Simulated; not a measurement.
# The band structure of SrTiO₃

Tausonite (SrTiO₃) in the cubic space group Pm3̄m, with a = 3.905 Å. The plot shows bands calculated with the PBEsol functional (a plane-wave cutoff of 300 eV and 6 × 6 × 6 k-points). Dots are the computed points. Zero is the top of the valence band.

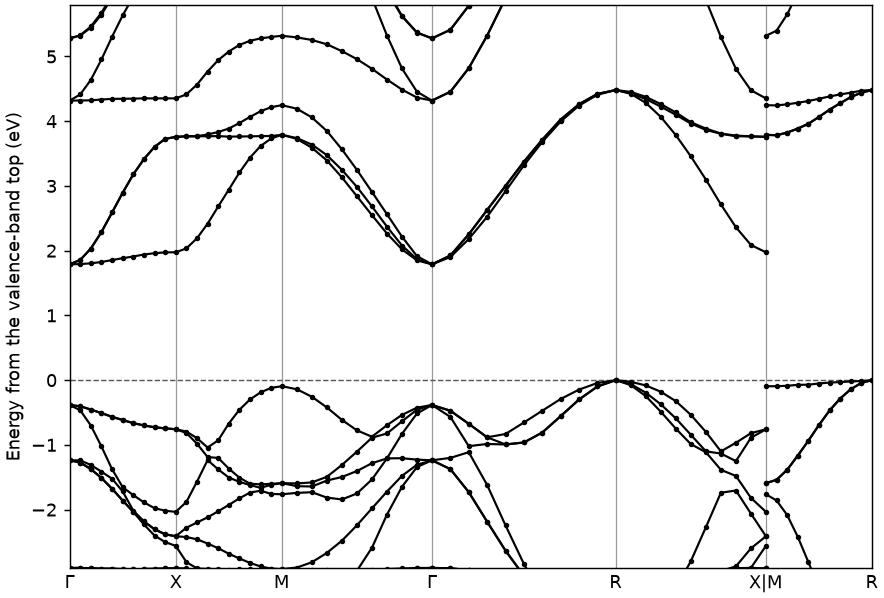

## Exercises

1. Where on the path does the valence band peak?
2. Where is the bottom of the conduction band?
3. Is the gap on this path direct, and how large is it?

## Answers

1. At R.
2. At Γ.
3. Indirect, 1.79 eV; the smallest vertical gap is 2.17 eV.

Gaps from PBEsol tend to fall short of measured ones, often by a third or more.

Run time: 32 s on 4 threads of Intel Xeon at 2.50GHz (Skylake/Cascade Lake), shared host (SCF, optical response and bands, PBEsol, SrTiO3, 5 atoms, k-mesh 6×6×6, cutoff 300 eV, dense mesh 8×8×8).
